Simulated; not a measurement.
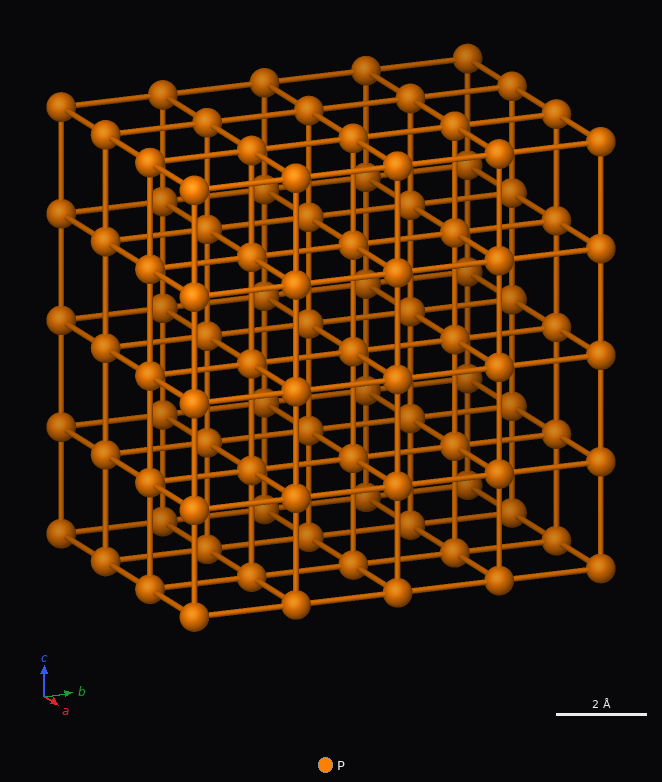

The input geometry (ball-and-stick view of the cell of the calculation, repeated 3 × 4 × 4, seen slightly off an axis). Near neighbours in the crystal (not all of them lie inside the picture): P has 6 P at 2.47 Å.

P: single-point calculation

System: P (1 atom in the cell).
Method: DFT, PBE, paw_fr, spin-orbit coupling.

The structure was made by a generator, so it may or may not be a known phase.

Input:
```yaml
crystal:
  lattice:
    - [2.4684809812, 0.0, 0.0]
    - [0.0, 2.4684809812, 0.0]
    - [0.0, 0.0, 2.4684809812]
  atoms:
    - { symbol: P, position: [0.0, 0.0, 0.0] }
basis:
  ecutwfc: 420
kpoints:
  mp_grid: { grid: [22, 22, 22] }
hamiltonian:
  xc: pbe
  pseudopotentials: { kind: paw_fr }
scf:
  occupations: { method: gaussian, width: 0.1 }
  mixing: { preconditioner: resta }
output:
  forces: true
  eigenvalues: true
  stress: true
magnetization:
  noncollinear: true
  spin_orbit: true
```

Machine: 1 thread of Arm Neoverse V2, 24 GiB of memory available, shared host.

Launched with:
```bash
dft run input.yaml --threads 1 --pin off --max-ram 2560MiB --backend cpu --events-out ev --progress --plain --runs-dir out
```

The program's output:
```
Engine: dft, aarch64-unknown-linux-gnu
Pseudopotentials: kind: paw_fr
Pseudopotential: P, paw_fr, valence charge 5, recommended cutoff 420 eV (normal), P.paw#standard-fr
Functional definition: PBE
  parameter kappa = 0.804
  parameter beta = 0.06672455060314922
  exchange = pbe_x(kappa = kappa, mu = beta*pi^2/3)
  correlation = pbe_c(beta = beta)
non-collinear run that drives no moment, with spin-orbit: no starting moment large enough to seed its density (crystal.atoms[].spin), no starting occupations that ask for one, no magnetisation constraint and no magnetic field, so the semilocal B_xc is pinned to zero
Crystal: 1 atoms, lattice volume = 15.041 Å³
Basis set: ecut = 420 eV, 305 PW (Γ), exchange–correlation on 36×36×36 points (8 copies of the dense FFT grid, shifted against one another)
Bands: 14, of which v1, the nominal top of the filled ones, is band 5 counted from 1 (4 counted from 0)
Symmetry: 48 space group operations + 48 with time reversal
Magnetic group: BNS 221.93 (UNI 1595), of the structure as read, at distance tolerance 2.5e-5 Å
k-points: 364 of 10648
Projection manifold: j_resolved (fully-relativistic pseudo-atomic orbitals)
Non-local potential: P, projectors of the file, l = 0: 2, l = 1: 4, l = 2: 4
PAW form: soft (Blöchl's): semilocal exchange-correlation on the pseudo side does not see the compensation charge
PAW one-centre angular grid: P, 110 points (default); XC on 64 Gauss nodes
Initial density: superposition of atomic densities (chi_scale 0.1, normalization cell)
Initial wavefunctions: pseudopotential atomic-orbital guess
Functional: x = pbe(κ = 0.804, μ = 0.2195149727645171), c = pbe(β = 0.06672455060314922)
SCF iter   1: F=—  HF=-755.579013 eV  |F-HF|=—  |Δ(HF+E_count)|=         —  Δρ=2.74e-2  dr2=6.52e-2  dr2_m=0.00e0 (ungated)  ethr=3.10e-3  |M|=0.00e0 ∫|m|=0.00e0 μB  |m|>n=0.0e0 m-floor=0.0e0 τ_xc=0.0e0  β_m=0.30  ⟨swp⟩=6.5  Hψ=18165  notcnv=0  defer=62
preconditioner: resta → none: no Penn estimate of ε∞ (the spectrum reads as a metal's), so the residual is mixed unfiltered; type scf.mixing.eps_inf to filter at a value of your own  [metal: Δε(μ)=0.030 eV  Ē_g=15.532 eV  σ=0.100 eV  W_gap=0.17  ℏωp=21.4 eV]
SCF iter   2: F=—  HF=-755.581717 eV  |F-HF|=—  |Δ(HF+E_count)|=   2.70e-3  Δρ=1.94e-2  dr2=3.24e-2  dr2_m=0.00e0 (ungated)  ethr=1.30e-3  |M|=0.00e0 ∫|m|=0.00e0 μB  |m|>n=0.0e0 m-floor=0.0e0 τ_xc=0.0e0  β_m=0.65  ⟨swp⟩=1.1  Hψ=4064  notcnv=0  defer=170
SCF iter   3: F=—  HF=-755.584569 eV  |F-HF|=—  |Δ(HF+E_count)|=   2.85e-3  Δρ=5.00e-4  dr2=3.95e-5  dr2_m=0.00e0 (ungated)  ethr=6.48e-4  |M|=0.00e0 ∫|m|=0.00e0 μB  |m|>n=0.0e0 m-floor=0.0e0 τ_xc=0.0e0  β_m=0.55  ⟨swp⟩=1.2  Hψ=1902  notcnv=0  defer=218
SCF iter   4: F=—  HF=-755.584574 eV  |F-HF|=—  |Δ(HF+E_count)|=   4.83e-6  Δρ=2.04e-4  dr2=4.95e-6  dr2_m=0.00e0 (ungated)  ethr=7.90e-7  |M|=0.00e0 ∫|m|=0.00e0 μB  |m|>n=0.0e0 m-floor=0.0e0 τ_xc=0.0e0  β_m=0.77  ⟨swp⟩=2.4  Hψ=2684  notcnv=0  defer=218
SCF iter   5: F=-755.584575 eV  HF=-755.584575 eV  |F-HF|=1.36e-7  |Δ(HF+E_count)|=   1.04e-6  Δρ=2.77e-5  dr2=7.65e-8  dr2_m=0.00e0 (ungated)  ethr=2.00e-9  |M|=0.00e0 ∫|m|=0.00e0 μB  |m|>n=0.0e0 m-floor=0.0e0 τ_xc=0.0e0  ⟨swp⟩=7.6  Hψ=16124  notcnv=0
SCF 1 converged in 5 iterations: F = -755.584575 eV  dr2 = 7.65e-8
  greatest PAW one-centre occupation: 0.803 electrons in one spin orbital (limit 2), on the P atom at site 0 (counted from 0), in its partial waves of l = 0
```

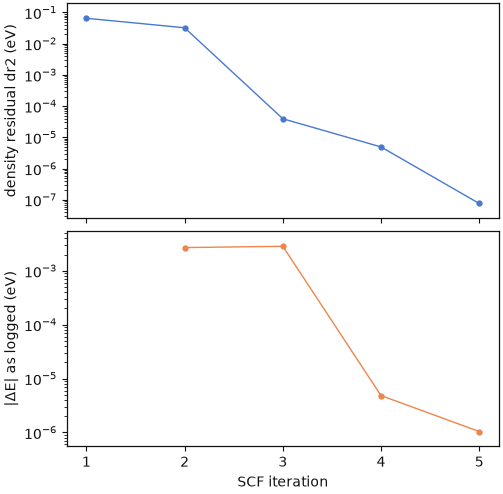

Convergence of the self-consistent field: density residual dr2 and size of the energy change against the SCF iteration. The residual falls at every step.

```
SCF converged after 5 iterations
Magnetization: |M| = 0.0000 μB,  M = (+0.0000, +0.0000, +0.0000) μB
Absolute magnetization: 0.0000 μB (∫|m|)
  site 0: m = (+0.0000, +0.0000, +0.0000) μB, |m| = 0.0000 μB  (R = 1.02 Å)
Free energy (F): -755.584575 eV
Harris-Foulkes:  -755.584575 eV  (|F-HF|=1.36e-7)
Internal energy: -755.583085 eV  (E = F + TS)
E sigma→0 (E₀):  -755.583830 eV
Entropy (-TS):   -0.001491 eV (-1.491 meV/atom)
Fermi energy:    10.461422 eV
--- Per-component energies (eV) ---
  E_band       = 19.542725
  E_kinetic    = 70.672386
  E_local      = -27.552751  (includes V_loc(G=0)·N_el)
  E_nonlocal   = 33.221004
  E_hartree    = 5.955519
  E_xc         = -61.804159
  E_vxc        = -61.294817  (∫ρ·V_xc dr)
  E_paw        = -569.186325  (= ΣΔE_a)
  E_vpaw       = -7.413408  (= ΣTr[D̂ρ^β])
  E_aug_tail   = 0.000003  (compensation charges beyond the density's cutoff)
  E_ewald      = -206.888761
  E_smearing   = -0.001491  (= −TS)
  E_closure    = 0.000000  (closes the sum)
  Σ components = -755.584575   (vs F -755.584575, Δ=0.00e0)
--- Forces (eV/Å), atoms counted from 1 ---
  atom   1  P      0.00000000    -0.00000000     0.00000000
  max |Σ_I F_I| component: 2.07e-30 eV/Å
--- Stress (GPa, compression-positive) ---
       -3.061526       0.000000       0.000000
        0.000000      -3.061526       0.000000
        0.000000       0.000000      -3.061526
  P = ⅓ Tr σ = -3.0615 GPa (-30.615 kbar)
--- Band table (eV; the first three rows and the last of 364) ---
  k-point 0: bands = ["-5.6544", "-5.6544", "15.3002", "15.3002", "15.3930", "15.3930", "15.3930", "15.3930", "17.2901", "17.2901", "17.2901", "17.2901", "24.4102", "24.4102"]
  k-point 1: bands = ["-5.6085", "-5.6085", "14.4126", "14.4126", "15.3684", "15.3684", "15.4289", "15.4289", "17.3265", "17.3265", "18.1795", "18.1795", "24.5687", "24.5687"]
  k-point 2: bands = ["-5.4711", "-5.4711", "12.8840", "12.8840", "15.4743", "15.4743", "15.5361", "15.5361", "17.4339", "17.4339", "19.5078", "19.5078", "25.0619", "25.0619"]
  k-point 363: bands = ["8.3242", "8.3242", "8.3973", "8.3973", "8.3973", "8.3973", "8.4958", "8.4958", "15.2709", "15.2709", "15.2709", "15.2709", "15.2721", "15.2721"]
```

Key numbers:

```tsv
quantity	value
outcome	converged
space group (tolerance 0.01 Å)	Pm-3m (221)
electrons treated	5
free energy	−755.5846 eV
Fermi energy	10.461 eV
gap on the k-point mesh	none (metallic)
net moment of the cell	0.00 μB
integrated absolute moment	0.00 μB
pressure	−3.06 GPa
largest force (length of the vector)	under 0.001 eV/Å
wall time	8 s
peak memory	0.39 GiB
```

Notes:

Settings chosen away from the usual ones: scf.mixing.preconditioner set to resta; hamiltonian.pseudopotentials set to {"kind": "paw_fr"}; magnetization set to {"noncollinear": true, "spin_orbit": true}.
